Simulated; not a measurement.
## Single-point calculation, with input and output: Ni

The run: single-point calculation of Ni (Im-3m, 1 atom in the cell). Method and program: DFT, PBE, plane waves, PAW, spin-polarised.

The structure derives from a Materials Project entry. Figures and captions count atoms from 1; the log counts them from 0 in places.

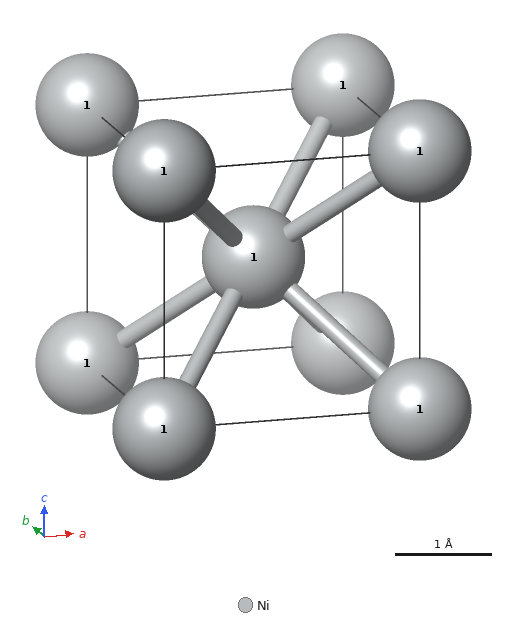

Fig. 1: The input geometry (ball-and-stick view of the cell 2 times as large as that of the calculation, set on its symmetry axes, seen slightly off an axis; atoms are numbered from 1 in the order of the input). Near neighbours in the crystal (not all of them lie inside the picture): Ni has 8 Ni at 2.43 Å.

Input
```yaml
crystal:
  lattice:
    - [-1.4002398139, 1.4002398139, 1.4002398139]
    - [1.4002398139, -1.4002398139, 1.4002398139]
    - [1.4002398139, 1.4002398139, -1.4002398139]
  atoms:
    - { symbol: Ni, position: [0.0, 0.0, 0.0], spin: 0.59 }
basis:
  ecutwfc: 420
  precision: f64
kpoints:
  mp_grid: { grid: [22, 22, 22] }
hamiltonian:
  xc: pbe
scf:
  occupations: { method: gaussian, width: 0.1 }
  convergence: { dr2_threshold: 0.0001 }
  eigensolver: { kind: davidson }
output:
  forces: true
  eigenvalues: true
  stress: true
magnetization:
  spin_polarized: true
```

Launch command:
```bash
dft run input.yaml --threads 1 --pin off --max-ram 2560MiB --backend cpu --events-out ev --progress --plain --runs-dir out
```

What the program printed
```
Warning: scf.convergence.dr2_threshold = 1e-4 eV is looser than this run's default, which is 1e-7 eV or tighter. The error in the forces grows as the threshold's square root, so leave the key out unless less accurate forces are enough
Warning: output.stress: scf.convergence.dr2_threshold = 1e-4 eV is looser than the 1e-10 eV advised for a printed stress (1e-10 eV for each atom of the cell: 1). What an SCF threshold leaves in a stress goes as its square root, and in the free energy as the threshold itself, and one threshold admits the most on a small cell: of the crystals measured, under no hybrid functional and no lock of the moments, on runs that ended without the residual-converged pass, on stresses that held no estimate of that error, the worst erred by over 100 MPa in a component at 1e-7 eV an atom and by under 5 at 1e-10. Set scf.convergence.dr2_threshold to 1e-10 eV or tighter. The threshold is an SCF's pass mark: one that does not reach it within its budget of iterations ends unconverged, or closes short of it on a stop that the run arms, and scf.convergence.dr2_threshold's page says what that costs each kind of run
Engine: dft, aarch64-unknown-linux-gnu
Pseudopotentials: kind: paw
Pseudopotential: Ni, paw, valence charge 18, recommended cutoff 420 eV (normal), Ni.paw
Functional definition: PBE
  parameter kappa = 0.804
  parameter beta = 0.06672455060314922
  exchange = pbe_x(kappa = kappa, mu = beta*pi^2/3)
  correlation = pbe_c(beta = beta)
Crystal: 1 atoms, lattice volume = 10.982 Å³
Basis set: ecut = 420 eV, 201 PW (Γ), exchange–correlation on 36×36×36 points (8 copies of the dense FFT grid, shifted against one another)
Bands: 14, of which v1, the nominal top of the filled ones, is band 9 counted from 1 (8 counted from 0)
Symmetry: 48 space group operations
Space group: Im-3m (ITA 229), of the structure as read, at distance tolerance 2.2e-5 Å
Magnetic group: BNS 229.140 (UNI 1642), of the structure as read, at distance tolerance 2.2e-5 Å
k-points: 328 of 10648
Non-local potential: Ni, projectors of the file, l = 0: 3, l = 1: 2, l = 2: 3, l = 3: 1
PAW form: soft (Blöchl's): semilocal exchange-correlation on the pseudo side does not see the compensation charge
PAW one-centre angular grid: Ni, 590 points (default); XC on 64 Gauss nodes
Initial density: superposition of atomic densities (chi_scale 0.1, normalization cell)
Starting moments: Σ|m| = 0.59 μB on 1 of 1 site
Initial wavefunctions: pseudopotential atomic-orbital guess
Functional: x = pbe(κ = 0.804, μ = 0.2195149727645171), c = pbe(β = 0.06672455060314922)
iter 1 solved again at ethr=3.09e-3 eV; its pass at ethr=1.00e-1 eV (dr2=5.56e-1 eV) is discarded
SCF iter   1: F=—  HF=-5838.785264 eV  |F-HF|=—  |Δ(HF+E_count)|=         —  Δρ=8.15e-2 (↑1.20e-2 ↓8.15e-2)  dr2=5.22e-1  dr2_m=1.50e-1  M=0.732 μB ∫|m|=0.768 μB  β_m=0.30  ethr=3.09e-3  ⟨swp⟩=2.6  Hψ=46938  notcnv=0
Mixer restart at iter 1: flushing history
preconditioner: auto → none  [metal: Δε(μ)=0.005 eV  Ē_g=15.965 eV  σ=0.100 eV  W_gap=0.03  n_scr=0 (ndim 8)  ℏωp=35.4 eV  f_vac=0.000  D(μ)=2.65/eV (n_scr^D=54)]
SCF iter   2: F=—  HF=-5838.731413 eV  |F-HF|=—  |Δ(HF+E_count)|=   5.39e-2  Δρ=5.43e-2 (↑5.43e-2 ↓1.66e-2)  dr2=2.35e-1  dr2_m=4.51e-2  M=0.678 μB ∫|m|=0.723 μB  β_m=0.26  ethr=2.90e-3  ⟨swp⟩=3.0  Hψ=20531  notcnv=0  defer=3
SCF iter   3: F=—  HF=-5838.966379 eV  |F-HF|=—  |Δ(HF+E_count)|=   2.35e-1  Δρ=2.92e-2 (↑2.92e-2 ↓1.03e-2)  dr2=2.89e-2  dr2_m=3.04e-2  M=0.675 μB ∫|m|=0.722 μB  β_m=0.43  ethr=1.31e-3  ⟨swp⟩=2.2  Hψ=18495  notcnv=0  defer=4
SCF iter   4: F=—  HF=-5839.419144 eV  |F-HF|=—  |Δ(HF+E_count)|=   4.53e-1  Δρ=1.35e-2 (↑1.35e-2 ↓1.30e-2)  dr2=3.81e-2  dr2_m=1.01e-3  M=0.614 μB ∫|m|=0.673 μB  β_m=0.67  ethr=1.61e-4  ⟨swp⟩=3.0  Hψ=21678  notcnv=0  defer=2
SCF iter   5: F=—  HF=-5839.591816 eV  |F-HF|=—  |Δ(HF+E_count)|=   1.73e-1  Δρ=1.56e-2 (↑9.18e-3 ↓1.56e-2)  dr2=3.81e-2  dr2_m=1.45e-3  M=0.574 μB ∫|m|=0.639 μB  β_m=0.83  ethr=1.61e-4  ⟨swp⟩=3.0  Hψ=20175  notcnv=0
iter 6 solved again at ethr=4.87e-6 eV; its pass at ethr=1.61e-4 eV (dr2=8.77e-4 eV) is discarded
SCF iter   6: F=—  HF=-5839.625636 eV  |F-HF|=—  |Δ(HF+E_count)|=   3.38e-2  Δρ=2.97e-3 (↑2.97e-3 ↓1.01e-3)  dr2=9.11e-4  dr2_m=1.16e-4  M=0.551 μB ∫|m|=0.617 μB  β_m=0.82  ethr=4.87e-6  ⟨swp⟩=2.7  Hψ=37374  notcnv=0
SCF iter   7: F=—  HF=-5839.625447 eV  |F-HF|=—  |Δ(HF+E_count)|=   1.89e-4  Δρ=7.39e-4 (↑7.39e-4 ↓2.79e-4)  dr2=1.55e-5  dr2_m=2.49e-5  M=0.552 μB ∫|m|=0.618 μB  β_m=0.91  ethr=4.87e-6  ⟨swp⟩=2.0  Hψ=15215  notcnv=0
SCF iter   8: F=—  HF=-5839.625451 eV  |F-HF|=—  |Δ(HF+E_count)|=   4.49e-6  Δρ=1.45e-4 (↑1.08e-4 ↓1.45e-4)  dr2=4.55e-6  dr2_m=4.61e-8  M=0.552 μB ∫|m|=0.619 μB  β_m=0.80  ethr=8.61e-8  ⟨swp⟩=3.8  Hψ=20691  notcnv=0
SCF iter   9: F=-5839.625450 eV  HF=-5839.625450 eV  |F-HF|=3.56e-8  |Δ(HF+E_count)|=   1.04e-6  Δρ=6.03e-6 (↑3.13e-6 ↓6.03e-6)  dr2=1.86e-9  dr2_m=9.21e-10  M=0.552 μB ∫|m|=0.619 μB  ethr=2.53e-8  ⟨swp⟩=2.0  Hψ=15211  notcnv=0
SCF 1 converged in 9 iterations: F = -5839.625450 eV  dr2 = 1.86e-9
  Residual-converged pass: ⟨swp⟩=2.1  Hψ=14719  notcnv=0  max |occ|·‖R‖ = 2.1e-4 eV (tolerance 2.1e-4 eV)  dr2=4.17e-9  dr2_m=7.73e-10  dr2_onsite=4.18e-8  max |Δocc| = 6.2e-9
  greatest PAW one-centre occupation: 1.001 electrons in one spin orbital (limit 2), on the Ni atom at site 0 (counted from 0), in its partial waves of l = 1
SCF converged after 9 iterations
Magnetization: 0.5525 μB (9.2762 up, 8.7238 down)
Absolute magnetization: 0.6195 μB (∫|ρ↑−ρ↓|, with the PAW one-centre terms)
Spin contamination: 0.0055 ħ² per cell (⟨S²⟩ above its minimum at these occupations)
Per-site moments (μB) at R_I (Å): [(0.5831980477557468, 1.000430681437931)]
Free energy (F): -5839.625450 eV
Harris-Foulkes:  -5839.625450 eV  (|F-HF|=3.56e-8)
Internal energy: -5839.618360 eV  (E = F + TS)
E sigma→0 (E₀):  -5839.621905 eV
Entropy (-TS):   -0.007090 eV (-7.090 meV/atom)
Fermi energy:    17.826554 eV
--- Per-component energies (eV) ---
  E_band       = -286.454317
  E_kinetic    = 282.256090
  E_local      = -3454.332496  (includes V_loc(G=0)·N_el)
  E_nonlocal   = 636.616610
  E_hartree    = 1442.370692
  E_xc         = -84.631098
  E_vxc        = -109.121313  (∫ρ·V_xc dr)
  E_paw        = -1630.491224  (= ΣΔE_a)
  E_vpaw       = -526.612033  (= ΣTr[D̂ρ^β])
  E_aug_tail   = 0.000506  (compensation charges beyond the density's cutoff)
  E_ewald      = -3031.407441
  E_smearing   = -0.007090  (= −TS)
  E_closure    = 0.000000  (closes the sum)
  Σ components = -5839.625450   (vs F -5839.625450, Δ=0.00e0)
--- Forces (eV/Å), atoms counted from 1 ---
  atom   1  Ni     0.00000000     0.00000000     0.00000000
  max |Σ_I F_I| component: 8.42e-32 eV/Å
--- Stress (GPa, compression-positive) ---
       -0.013904      -0.000000      -0.000000
       -0.000000      -0.013904       0.000000
        0.000000      -0.000000      -0.013904
  P = ⅓ Tr σ = -0.0139 GPa (-0.139 kbar)
--- Band table (eV; the first three rows and the last of 656) ---
  k-point 0 ↑: bands = ["-85.5446", "-45.8070", "-45.8070", "-45.8070", "8.9084", "15.5499", "15.5499", "15.5499", "16.9664", "16.9664", "43.9671", "43.9671", "43.9671", "48.6318"]
  k-point 1 ↑: bands = ["-85.5439", "-45.8114", "-45.8085", "-45.8069", "8.9937", "15.5305", "15.5489", "15.5886", "16.9462", "16.9680", "43.2118", "43.8069", "43.8325", "47.9245"]
  k-point 2 ↑: bands = ["-85.5418", "-45.8244", "-45.8130", "-45.8069", "9.2469", "15.4739", "15.5431", "15.7029", "16.8927", "16.9727", "41.4288", "43.2500", "43.4944", "46.6002"]
  k-point 327 ↓: bands = ["-84.7566", "-45.2641", "-45.2641", "-45.2641", "13.9991", "13.9991", "18.3293", "18.3293", "18.3293", "27.5048", "27.5048", "27.5048", "33.4137", "33.4137"]
```

Results in brief

- outcome: converged
- space group (tolerance 0.01 Å): Im-3m (229)
- electrons treated: 18
- free energy: −5839.6255 eV
- Fermi energy: 17.827 eV
- gap on the k-point mesh: none (metallic)
- net moment of the cell: 0.55 μB
- integrated absolute moment: 0.62 μB
- pressure: −0.01 GPa
- largest force (length of the vector): under 0.001 eV/Å
- hardware: 1 thread of Arm Neoverse V2, 24 GiB of memory available, shared host
- wall time: 9 s
- peak memory: 0.33 GiB

Notes

Settings chosen away from the usual ones: scf.convergence.dr2_threshold set to 0.0001; scf.eigensolver.kind set to davidson; basis.precision set to f64. These settings are looser than, or depart from, a standard set-up, so the numbers are not reference values for this system. The program warns: the SCF threshold is loose for the printed forces; the SCF threshold is looser than advised for the printed stress.
